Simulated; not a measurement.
# Bands by layer and vacuum level of monolayer Tl2Cl3, part 4 of 4

Aim: the bands that angle-resolved photoemission would see on monolayer Tl2Cl3, and the vacuum level.

DFT, r2SCAN, plane-wave PAW, default files, scalar-relativistic (the session's first sound run).

So far, work function, upper face (eV): step 3 (relaxing the atoms, r2SCAN) 6.78; step 4 (layer-resolved bands, DOS and potential, r2SCAN) 6.78; step 5 (with spin–orbit coupling, r2SCAN spin-orbit) 6.77.

**6. Other settings**

This step: DFT, r2SCAN, plane-wave PAW, default files, scalar-relativistic; changed: basis.ecutrho_ratio = 12, scf.occupations.method = "tetrahedron_uncorrected".

Some settings are changed to see whether the read-outs move.

File input.yaml:

```yaml
crystal:
  lattice:
    - [4.5843493822, 0.0, 0.0]
    - [-2.2921746911, 3.9701630248, 0.0]
    - [0.0, 0.0, 21.1618309799]
  atoms:
    - { symbol: Cl, position: [0.3333333333, 0.6666666667, 0.6347144892], spin: 0.3 }
    - { symbol: Tl, position: [0.0, 0.0, 0.5797995629] }
    - { symbol: Cl, position: [0.6666666667, 0.3333333333, 0.5], spin: 0.3 }
    - { symbol: Tl, position: [0.3333333333, 0.6666666667, 0.4202004371] }
    - { symbol: Cl, position: [0.0, 0.0, 0.3652855108], spin: 0.3 }
magnetization:
  spin_polarized: true
kpoints:
  mp_grid: { grid: [12, 12, 1] }
scf:
  occupations: { method: tetrahedron_uncorrected }
  n_extra_bands: 10
hamiltonian:
  xc: r2scan
  pseudopotentials: { kind: paw }
output:
  forces: true
  write_potential: true
  volumetric_format: []
  dos:
    projected: true
    de: 0.05
    e_range: [-30, 12]
    method: { smearing: { sigma: 0.15, scheme: gaussian } }
basis:
  ecutrho_ratio: 12
```

On the command line:

```
> dft run input.yaml --threads 4 --pin off --max-ram 12288MiB --backend cpu --events-out ev --progress --plain --runs-dir out
```

Numbers of over 12 decimals in the logs are rounded to 6 here.

The program printed:

```text
[...]
Crystal: 5 atoms, lattice volume = 385.158 Å³
Basis set: ecut = 500 eV, 9803 PW (Γ), exchange–correlation on 240×240×1080 points (64 copies of the dense FFT grid, shifted against one another)
Bands: 34, of which v1, the nominal top of the filled ones, is band 24 counted from 1 (23 counted from 0)
Symmetry: 12 space group operations
[...]
k-points: 19 of 144
[...]
Starting moments: Σ|m| = 0.9 μB on 3 of 5 sites
[...]
SCF iter   1: F=—  HF=-26172.819812 eV  |F-HF|=—  |Δ(HF+E_count)|=         —  Δρ=1.12e-2 (↑5.46e-3 ↓1.12e-2)  dr2=2.24e0  dr2_τ=1.64e-2  dr2_m=4.35e-2  M=0.210 μB ∫|m|=0.266 μB  β_m=0.30  ethr=3.10e-3  ⟨swp⟩=7.1  Hψ=6173  notcnv=0  defer=14
[...]
SCF iter  16: F=-26172.241743 eV  HF=-26172.241743 eV  |F-HF|=5.28e-10  |Δ(HF+E_count)|=   1.53e-9  Δρ=2.70e-8 (↑2.70e-8 ↓2.47e-8)  dr2=5.32e-12  dr2_τ=1.52e-13  dr2_m=7.65e-13  M=0.000 μB ∫|m|=0.000 μB  ethr=1.00e-12  ⟨swp⟩=4.6  Hψ=6795  notcnv=0
SCF 1 converged in 16 iterations: F = -26172.241743 eV  dr2 = 5.32e-12
[...]
SCF converged after 16 iterations
Magnetization: 0.0000 μB (23.5000 up, 23.5000 down)
Absolute magnetization: 0.0000 μB (∫|ρ↑−ρ↓|, with the PAW one-centre terms)
[...]
Per-site moments (μB) at R_I (Å): [(7.122170550445053e-6, 1.192396), (4.090124296720108e-6, 1.192396), (7.279660191660756e-6, 1.295089), (4.090124296708255e-6, 1.192396), (7.122170550244781e-6, 1.192396)]
Free energy (F): -26172.241743 eV
[...]
Internal energy: -26172.241647 eV  (E = F + TS)
E sigma→0 (E₀):  -26172.241743 eV
Entropy (-TS):   -0.000097 eV (-0.019 meV/atom)
Fermi energy:    -2.707120 eV
[...]
--- Forces (eV/Å), atoms counted from 1 ---
  atom   1  Cl    -0.00000000     0.00000000     0.02446072
  atom   2  Tl     0.00000000    -0.00000000     0.01506121
  atom   3  Cl    -0.00000000     0.00000000     0.00000000
  atom   4  Tl    -0.00000000     0.00000000    -0.01506121
  atom   5  Cl     0.00000000    -0.00000000    -0.02446072
  max |Σ_I F_I| component: 3.70e-17 eV/Å
--- Band table (eV; the first three rows and the last of 38) ---
  k-point 0 ↑: bands = [... 20 lower, -4.7327, -4.4260, -3.8144, -3.3196, 0.5121, 2.5628, 2.5628, 2.7720, ... 6 higher]
  k-point 1 ↑: bands = [... 20 lower, -4.7266, -4.4307, -3.7085, -3.2619, 0.6445, 2.1752, 2.6498, 3.2676, ... 6 higher]
  k-point 2 ↑: bands = [... 20 lower, -4.6984, -4.4401, -3.4461, -3.1845, 0.9719, 1.9772, 2.8883, 3.0743, ... 6 higher]
  k-point 18 ↓: bands = [... 20 lower, -4.5732, -4.5636, -2.7464, -2.7464, 2.7830, 2.8501, 2.8501, 3.3840, ... 6 higher]
```

Wall time 65 s (4 threads of Arm Neoverse V2, shared host); peak memory 6 GiB.

This step gave:

* free energy: -26172.2417 eV
* Fermi energy: -2.707 eV
* symmetry operations: 12
* DOS at the Fermi level: 2.990 states/eV/cell

The DOS has structure finer than the step of the table below, so its rows give means over 1 eV, whole bins alone (the curve runs from -17.0 to 8.07 eV). Peaks (eV: height): total -14.6: 13.0, -10.3: 61.7, -2.0: 11.5; Tl 5d -10.3: 61.1; Cl 3p -4.8: 2.06, -3.0: 5.77, -2.0: 10.9, -0.5: 3.31; Tl 6s -4.8: 3.02, -0.5: 2.11, 0.1: 1.35; Tl 6p -3.0: 0.952, 4.1: 1.98, 5.5: 4.44, 6.8: 5.23.

Table of DOS by E, zero at the Fermi level; means over each step; values in states/eV/cell:

```
E (eV)    total    Tl 5d    Cl 3p    Tl 6s    Tl 6p    Cl 3s
   -16   3.6e-4        0        0   1.4e-5   2.6e-5   3.2e-4
   -15     4.90   0.0691  0.00307   0.0578    0.362     4.40
   -14     1.10   0.0209   7.4e-4   0.0103   0.0750    0.997
   -13        0        0        0        0        0        0
   -12        0        0        0        0        0        0
   -11     1.16     1.15  0.00970   1.6e-4   5.4e-4  0.00124
   -10     18.8     18.6    0.113  0.00340   0.0110   0.0826
    -9        0        0        0        0        0        0
    -8        0        0        0        0        0        0
    -7        0        0        0        0        0        0
    -6    0.304  0.00146    0.126    0.168  0.00458  0.00231
    -5     3.50   0.0123     1.37     1.97   0.0824   0.0665
    -4    0.467   9.8e-4    0.270    0.117   0.0638   0.0137
    -3     5.04   0.0251     4.25   0.0543    0.676   0.0171
    -2     8.61   0.0770     8.12   0.0364    0.325   0.0187
    -1     1.45  0.00444    0.899    0.485   0.0423   0.0106
     0     2.62  0.00513     1.54    0.991   0.0524   0.0154
     1  0.00224        0  0.00130   9.0e-4   2.6e-5        0
     2        0        0        0        0        0        0
     3    0.114        0  0.00454  0.00242   0.0910  0.00794
     4     1.38  0.00116   0.0814   0.0226     1.10    0.101
     5     2.91  0.00156    0.217   0.0322     2.38    0.129
     6     4.00  0.00152    0.435   0.0257     3.17   0.0879
     7     4.67   7.4e-4    0.437  0.00433     2.86   0.0200
```

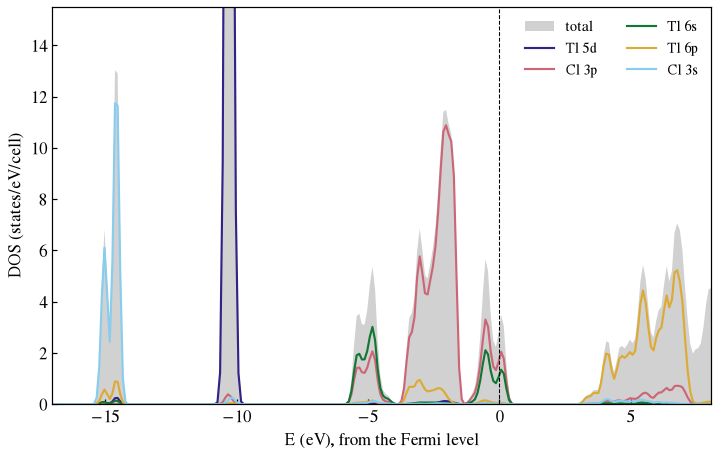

DOS, plotted against E. The peaks of deep states run off the scale.

This run's widths, added to any smearing of the DOS itself: Gaussian 0.2 eV, Lorentzian 0.1 eV plus 0.03 an eV of depth. Intensity against binding energy, zero at the Fermi level; values in % of the maximum within 13 eV:

```csv
binding energy (eV),21.2 eV,40.8 eV,1486.7 eV,9251.7 eV
0.0,9.57,0.187,0.797,1.18
2.5,61.9,1.06,3.42,1.46
5.0,16.0,0.472,2.09,4.31
7.5,0.286,0.730,0.762,0.777
10.0,-,55.6,55.7,55.7
12.5,-,1.17,1.32,1.32
15.0,-,1.02,5.71,5.82
```

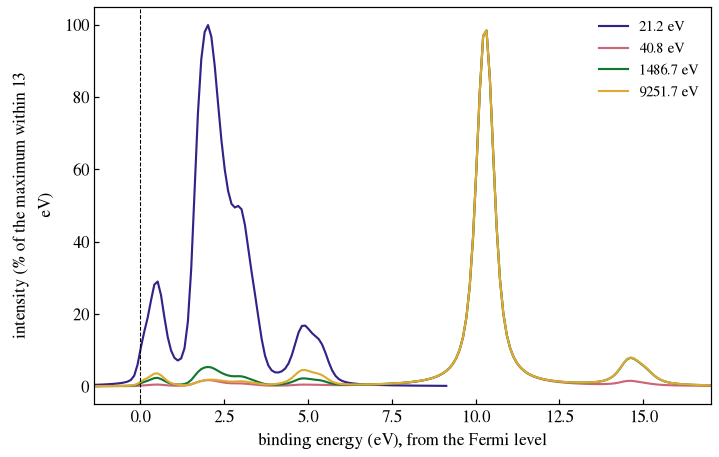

Intensity against binding energy.

Spectra as before, but with a recipe of its own (widths, and in some runs the light), which changes peak heights and what is resolved: Gaussian 0.2 eV, Lorentzian 0.1 eV plus 0.03 times the binding energy, linear light, analyser at 54.7°, emission 45° from the normal, Fermi edge at 20 K; some photon energies differ too.

Side by side:

```
                               quantity  this run  base run  difference
         work function, upper face (eV)    6.7667    6.7825     -0.0158
         work function, lower face (eV)    6.7667    6.7825     -0.0158
DOS at the Fermi level (states/eV/cell)    2.9905    2.8566       0.134
```

The work function move by 0.02 eV at most against the base run, so this change doesn't matter for them.

**7. Summary of results**

| Item | Value |
| --- | --- |
| work function | 6.78 eV |

**Reading.** The Fermi level of monolayer Tl2Cl3 lies 6.78 eV below the vacuum. At 21.2 eV the valence spectrum has its highest listed peaks within 8.75 eV at 0.5 eV (Cl 3p) and 2.0 eV (Cl 3p). At 1486.7 eV the valence spectrum has its highest listed peak within 13 eV at 10.2 eV (Tl 5d). The shell named is the one with most of the intensity, cross sections included, not always the one with most states there. With spin-orbit coupling on, the work function stays within 0.02 eV. The structure comes from a computed Materials Project entry, not from a measurement. The in-plane lattice is the parent's, not this functional's own. Semilocal functionals put filled localised shells such as Tl 5d too near the top of the filled states. Small or evenly spaced maxima in the DOS and spectra can be ripples of the k-mesh.

[Logs are printed without paths, hosts, clocks, repeated set-up lines and the standing remarks that a program may print on its own settings, such as how far it seeks lower states.]

[Hosts, paths, dates, database ids (printed as entryN), source tags and the programs' standing remarks are cut or masked in the printed files.]

[Maps of the electrostatic potential energy from the program leave out the sawtooth potential of an applied field or a dipole correction, so their vacuum need not be flat; work functions include it.]
